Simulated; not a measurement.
**Moving the knobs of a GW run on CaTiO3 (I4/mcm)**

A base run on CaTiO3 (I4/mcm), then changed inputs.

Method: G0W0 on LDA, plane waves, PAW.

## (1) The starting structure

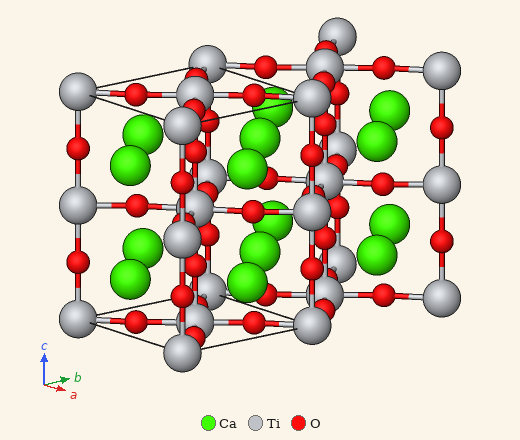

The cell as given, from a free direction (calcium green, titanium light grey, oxygen red). 1×2×1 cells are drawn. This picture shows the conventional cell, with its axes. Some periodic images of atoms are drawn too.

The cell and positions come from the Crystallography Open Database and are kept as given unless a step says otherwise. The default PAW set here is soft_2. Its files were made with PBE.

## (2) The base run: 4×4×4 mesh, 755 empty bands, screening to 200 eV, plasmon pole

G0W0 replaces the xc potential by the self-energy, built once from these orbitals. Only a window of levels is corrected, while the sums run over the empty bands that the input names.

input.yaml

```yaml
crystal:
  lattice:
    - [-2.7492, 2.7492, 3.8914]
    - [2.7492, -2.7492, 3.8914]
    - [2.7492, 2.7492, -3.8914]
  atoms:
    - { symbol: Ca, position: [0.75, 0.25, 0.5] }
    - { symbol: Ca, position: [0.25, 0.75, 0.5] }
    - { symbol: Ti, position: [0.0, 0.0, 0.0] }
    - { symbol: Ti, position: [0.5, 0.5, 0.0] }
    - { symbol: O, position: [0.25, 0.25, 0.0] }
    - { symbol: O, position: [0.75, 0.75, 0.0] }
    - { symbol: O, position: [0.7284, 0.2284, 0.9568] }
    - { symbol: O, position: [0.2284, 0.2716, 0.5] }
    - { symbol: O, position: [0.2716, 0.7716, 0.0432] }
    - { symbol: O, position: [0.7716, 0.7284, 0.5] }
kpoints:
  mp_grid: { grid: [4, 4, 4] }
hamiltonian:
  xc: lda
scf:
  occupations: { method: fixed }
gw:
  n_empty_bands: 755
  ecut_chi: 200.0
  qp_bands: [v3, c3]
  qp_kpoints: band_edges
  screening: { model: godby_needs }
```

The run is started by

```bash
$ dft run input.yaml --threads 3 --pin off --max-ram 64512MiB --backend cuda --events-out ev --progress --plain --runs-dir out --devices 1 --max-vram 24GiB  # rebuilt from the run's record
```

Numbers of over 12 decimals in the logs are rounded to 6 here.

The log of the run:

```text
GPUs: using 1 of 1 available (devices: 1).
Engine: dft, x86_64-unknown-linux-gnu
Pseudopotentials: kind: paw
Pseudopotential: Ca, paw, valence charge 10, recommended cutoff 420 eV (normal), Ca.paw
Pseudopotential: Ti, paw, valence charge 12, recommended cutoff 420 eV (normal), Ti.paw
Pseudopotential: O, paw, valence charge 6, recommended cutoff 420 eV (normal), O.paw
Functional definition: SPW92
  exchange = slater_x
  correlation = pw_c
device memory: the entry about to start is reckoned to put 2.7 GiB on a device that reports 69.1 GiB free (of which the cap on the GPU budget leaves the run 24.0 GiB)
GPU FFT provider: cuFFT
GPU libraries: cuBLAS 13.8.2, cuFFT 12.4.0, cuSOLVER 12.3.4
Crystal: 10 atoms, lattice volume = 117.646 Å³
Basis set: ecut = 420 eV, 2277 PW (Γ)
Bands: 50, of which v1, the nominal top of the filled ones, is band 40 counted from 1 (39 counted from 0)
Symmetry: 16 space group operations
Space group: I4/mcm (ITA 140), of the structure as read, at distance tolerance 4.9e-5 Å
k-points: 13 of 64
Non-local potential: Ca, projectors of the file, l = 0: 3, l = 1: 2, l = 2: 2
Non-local potential: Ti, projectors of the file, l = 0: 3, l = 1: 2, l = 2: 3, l = 3: 1
Non-local potential: O, projectors of the file, l = 0: 2, l = 1: 2, l = 2: 1
PAW form: soft (Blöchl's): semilocal exchange-correlation on the pseudo side does not see the compensation charge
PAW frozen core: Ca, regenerated for the run's functional, and the local potential with it (the file was generated under x = pbe(κ = 0.804, μ = 0.219515), c = pbe(β = 0.066725))
PAW frozen core: Ti, regenerated for the run's functional, and the local potential with it (the file was generated under x = pbe(κ = 0.804, μ = 0.219515), c = pbe(β = 0.066725))
PAW frozen core: O, regenerated for the run's functional, and the local potential with it (the file was generated under x = pbe(κ = 0.804, μ = 0.219515), c = pbe(β = 0.066725))
PAW one-centre angular grid: Ca, 110 points (default); XC on 64 Gauss nodes
PAW one-centre angular grid: Ti, 590 points (default); XC on 64 Gauss nodes
PAW one-centre angular grid: O, 110 points (default); XC on 64 Gauss nodes
Initial density: superposition of atomic densities (neutral atoms: chi_scale 0, normalization atom), corrected by the library's trained network
Initial wavefunctions: pseudopotential atomic-orbital guess
GPU buffer pool allocated for 64000 grid points (all kernels)
GPU transforms: local potential and band sums: pruned to the plane-wave sphere, on 40×40×40
Functional: x = slater, c = lda
SCF iter   1: F=—  HF=-11794.517467 eV  |F-HF|=—  |Δ(HF+E_count)|=         —  Δρ=2.01e-2  dr2=4.54e-1  ethr=1.77e-3  ⟨swp⟩=4.3  Hψ=2353  notcnv=0  defer=78
[...]
E_paw        = -4506.203448  (= ΣΔE_a)
  E_vpaw       = -685.436565  (= ΣTr[D̂ρ^β])
  E_aug_tail   = 0.015251  (compensation charges beyond the density's cutoff)
  E_ewald      = -5812.928791
  E_core_change = 1.799761  (= ΣΔE_core)
  E_smearing   = -0.000000  (= −TS)
  E_closure    = -0.000000  (closes the sum)
  Σ components = -11794.417908   (vs F -11794.417908, Δ=0.00e0)
--- Band table (eV; the first three rows and the last of 13) ---
  k-point 0: bands = [... 36 lower, 8.1753, 8.4555, 8.5808, 8.5808, 10.4410, 10.4410, 10.4471, 12.6974, ... 6 higher]
  k-point 1: bands = [... 36 lower, 7.9114, 7.9646, 7.9704, 8.5654, 10.5097, 11.4818, 11.5058, 12.5404, ... 6 higher]
  k-point 2: bands = [... 36 lower, 6.8943, 7.8759, 7.8907, 8.5274, 10.5910, 12.3128, 12.3258, 12.3304, ... 6 higher]
  k-point 12: bands = [... 36 lower, 6.8809, 7.9211, 7.9211, 8.4661, 10.6200, 12.2822, 12.2822, 12.4746, ... 6 higher]
--- G₀W₀: ω_p = 30.6206 eV, 64 q-points, 755 empty bands' worth ---
  eigenvalues of the whole cell's RPA ε∞ on this k-mesh (on a slab, of 1 + 4πα/V) = 6.3909, 6.3909, 6.4261; static W/v taken at q = 0 is 0.156186
  GN-PPA: 17362574/36543367 pairs with Re ω̃² < 0 across q-mesh
  bands read: the sum over 795 bands ends inside a degenerate multiplet in 2 slots, whose members it reads at an even weight; the widest, k=5: bands 795 to 796 (counted from 1) at 1/2 each
  gw.qp_kpoints: band_edges: 12 of 13 stored k-points solved, in 1 pass; an edge of the gap read off the rows below is read off those points alone
    valence top: of the k-points left out ik 6 came nearest to being solved in a further pass, in band 40 (counted from 1, as in the quasiparticle table): it holds the edge there only if its correction is more favourable than any solved in that band by at least 0.507 eV; those differ by 0.068 eV
    conduction bottom: of the k-points left out ik 6 came nearest to being solved in a further pass, in band 41 (counted from 1, as in the quasiparticle table): it holds the edge there only if its correction is more favourable than any solved in that band by at least 1.022 eV; those differ by 0.071 eV
    ik  band        ε_KS         Σx   Σc(E_QP)       V_xc       Z   E_QP_lin       E_QP  E_QP is
     0    38      8.4555   -25.5245     4.4298   -20.8126  0.7584     8.1729     8.1735  root
     0    39      8.5808   -25.7241     4.3820   -21.0745  0.7576     8.3126     8.3131  root
     0    40      8.5808   -25.7241     4.3820   -21.0745  0.7576     8.3126     8.3131  root
     0    41     10.4410   -12.7605    -6.5092   -20.7402  0.7764    11.9288    11.9115  root
     0    42     10.4410   -12.7605    -6.5092   -20.7402  0.7764    11.9288    11.9115  root
     0    43     10.4471   -12.6321    -6.6081   -20.7288  0.7766    11.9526    11.9357  root
     1    38      7.9646   -26.0422     4.3498   -21.3985  0.7635     7.6701     7.6707  root
     1    39      7.9704   -25.9940     4.3273   -21.3735  0.7645     7.6763     7.6773  root
[...]
12    40      8.4661   -25.6536     4.4750   -20.8938  0.7579     8.1808     8.1814  root
    12    41     10.6200   -13.0016    -6.8550   -21.3685  0.7712    12.1506    12.1320  root
    12    42     12.2822   -14.8371    -7.0397   -23.4230  0.7596    13.8682    13.8283  root
    12    43     12.2822   -14.8371    -7.0397   -23.4230  0.7596    13.8682    13.8283  root
[key lines of the parts left out:]
SCF converged after 8 iterations
Free energy (F): -11794.417908 eV
Fermi energy:    8.580790 eV
```

It took 75 s on 1 × NVIDIA H100 80GB HBM3 (shared by 3 runs) with 3 threads of AMD EPYC 7R13 (Zen 3), shared host; peak memory 6.3 GiB; 2.5 min of CPU time.

In the SCF lines HF is the Harris–Foulkes energy and dr2 the Hartree energy of the density residual, in eV; the loop may stop once dr2 is under the threshold and the program's other checks hold. Hψ counts applications of the Hamiltonian.

Numbers from this step:

| Item | Value |
| --- | --- |
| bands summed | 795 |
| plasmon-pole fit frequency | 30.62 eV |
| RPA ε∞ on this mesh (eigenvalues) | 6.391, 6.391, 6.426 |
| plane waves in the screening matrix | 749 |
| q-points in the mesh | 64 |
| G0W0 gap on the mesh | 3.598 eV |
| k of the valence top | 0, 0, 0 |
| k of the conduction bottom | 0, 0, 0 |
| starting gap on the mesh | 1.860 eV |
| Z at the valence top | 0.7576 |
| Z at the conduction bottom | 0.7764 |
| least direct G0W0 gap on the computed points | 3.598 eV |

The gap on the mesh goes from 1.86 eV to 3.60 eV, a correction of +1.74 eV. Between the two edge states, bare exchange in place of the xc potential would open the gap by 12.63 eV, and correlation takes back 10.89 eV.

## (3) Variant: plasmon pole at a typed frequency

Changes to input.yaml since step 2:

```diff
@@ -23,4 +23,4 @@
 gw:
-  n_empty_bands: 755
-  ecut_chi: 200.0
+  n_empty_bands: 267
+  ecut_chi: 100
   qp_bands: [v3, c3]
@@ -28 +28,2 @@
   screening: { model: godby_needs }
+  plasmon_pole_fit_frequency: 10
```

The log of the run:

```text
GPUs: using 1 of 1 available (devices: 1).
[...]
GPU FFT provider: cuFFT
GPU libraries: cuBLAS 13.8.2, cuFFT 12.4.0, cuSOLVER 12.3.4
Crystal: 10 atoms, lattice volume = 117.646 Å³
Basis set: ecut = 420 eV, 2277 PW (Γ)
Bands: 50, of which v1, the nominal top of the filled ones, is band 40 counted from 1 (39 counted from 0)
[... 1 set-up line as in the run before ...]
[...]
k-points: 13 of 64
[...]
GPU buffer pool allocated for 64000 grid points (all kernels)
[...]
SCF iter   1: F=—  HF=-11794.517467 eV  |F-HF|=—  |Δ(HF+E_count)|=         —  Δρ=2.01e-2  dr2=4.54e-1  ethr=1.77e-3  ⟨swp⟩=4.3  Hψ=2353  notcnv=0  defer=78
[...]
SCF iter   8: F=-11794.417908 eV  HF=-11794.417908 eV  |F-HF|=4.80e-8  |Δ(HF+E_count)|=   2.11e-7  Δρ=8.11e-6  dr2=6.93e-8  ethr=1.25e-10  ⟨swp⟩=12.3  Hψ=3086  notcnv=0
SCF 1 converged in 8 iterations: F = -11794.417908 eV  dr2 = 6.93e-8
[...]
NSCF: frozen V_eff on 13 k-points
[...]
G₀W₀ screening: q 1/13
[... further progress lines ...]
[...]
SCF converged after 8 iterations
Free energy (F): -11794.417908 eV
[...]
Internal energy: -11794.417908 eV  (E = F + TS)
E sigma→0 (E₀):  -11794.417908 eV
Fermi energy:    8.580790 eV
[...]
--- Band table (eV; the first three rows and the last of 13) ---
  k-point 0: bands = [... 36 lower, 8.1753, 8.4555, 8.5808, 8.5808, 10.4410, 10.4410, 10.4471, 12.6974, ... 6 higher]
  k-point 1: bands = [... 36 lower, 7.9114, 7.9646, 7.9704, 8.5654, 10.5097, 11.4818, 11.5058, 12.5404, ... 6 higher]
  k-point 2: bands = [... 36 lower, 6.8943, 7.8759, 7.8907, 8.5274, 10.5910, 12.3128, 12.3258, 12.3304, ... 6 higher]
  k-point 12: bands = [... 36 lower, 6.8809, 7.9211, 7.9211, 8.4661, 10.6200, 12.2822, 12.2822, 12.4746, ... 6 higher]
--- G₀W₀: ω_p = 10.0000 eV, 64 q-points, 267 empty bands' worth ---
[...]
GN-PPA: 2027198/4513285 pairs with Re ω̃² < 0 across q-mesh
[...]
0    38      8.4555   -25.5245     4.7744   -20.8126  0.7239     8.5180     8.5180  root
     0    39      8.5808   -25.7241     4.7295   -21.0745  0.7242     8.6605     8.6606  root
     0    40      8.5808   -25.7241     4.7295   -21.0745  0.7242     8.6605     8.6606  root
     0    41     10.4410   -12.7605    -6.2289   -20.7402  0.7363    12.2215    12.1919  root
     0    42     10.4410   -12.7605    -6.2289   -20.7402  0.7363    12.2215    12.1919  root
     0    43     10.4471   -12.6321    -6.3318   -20.7288  0.7361    12.2419    12.2120  root
     1    38      7.9646   -26.0422     4.7026   -21.3985  0.7299     8.0235     8.0235  root
     1    39      7.9704   -25.9940     4.6823   -21.3735  0.7296     8.0322     8.0323  root
[...]
12    40      8.4661   -25.6536     4.8207   -20.8938  0.7232     8.5270     8.5271  root
    12    41     10.6200   -13.0016    -6.5805   -21.3685  0.7301    12.4390    12.4064  root
    12    42     12.2822   -14.8371    -6.7977   -23.4230  0.7087    14.1098    14.0704  root
    12    43     12.2822   -14.8371    -6.7977   -23.4230  0.7087    14.1098    14.0704  root
```

Wall time 55 s (1 × NVIDIA H100 80GB HBM3 (shared by 3 runs) with 3 threads); peak memory 1.9 GiB.

The G0W0 gap on the mesh is 3.531 eV.

Against the base:

```
                   setting   base  variant
               empty bands    755      267
     screening cutoff (eV)  200.0      100
plasmon pole fit frequency      -       10
```

| quantity | variant | base |
| --- | --- | --- |
| starting gap on the mesh | 1.860 | 1.860 |
| G0W0 gap on the mesh | 3.531 | 3.598 |
| least direct G0W0 gap on the computed points | 3.531 | 3.598 |
| Z at the valence top | 0.724 | 0.758 |
| Z at the conduction bottom | 0.736 | 0.776 |

## (4) Summary of results

```yaml
base: 3.60 eV, 75 s
plasmon_pole_at_a_typed_frequency: 3.53 eV, 55 s
```

**Reading.** Plasmon pole at a typed frequency: the gap moves by −0.07 eV. The variant differs from the base in empty bands, screening cutoff and plasmon pole fit frequency together, so the change can't be laid to one of them. All runs here use a coarse mesh and modest cutoffs; they test settings and are not final values.

[Paths, hosts, dates, memory and timing lines, banners, echoed tables and standing remarks are left out of the program output.]

[Logs are printed without paths, hosts, clocks, repeated set-up lines and the standing remarks that a program may print on its own settings, such as how far it seeks lower states.]

[Runs of the session that timed out or met a known fault of the program may be left out.]

[Cells called generated may have been cut or substituted from an entry of the Crystallography Open Database or the Materials Project.]

[Hosts, paths, dates, database ids (printed as entryN), source tags and the programs' standing remarks are cut or masked in the printed files.]
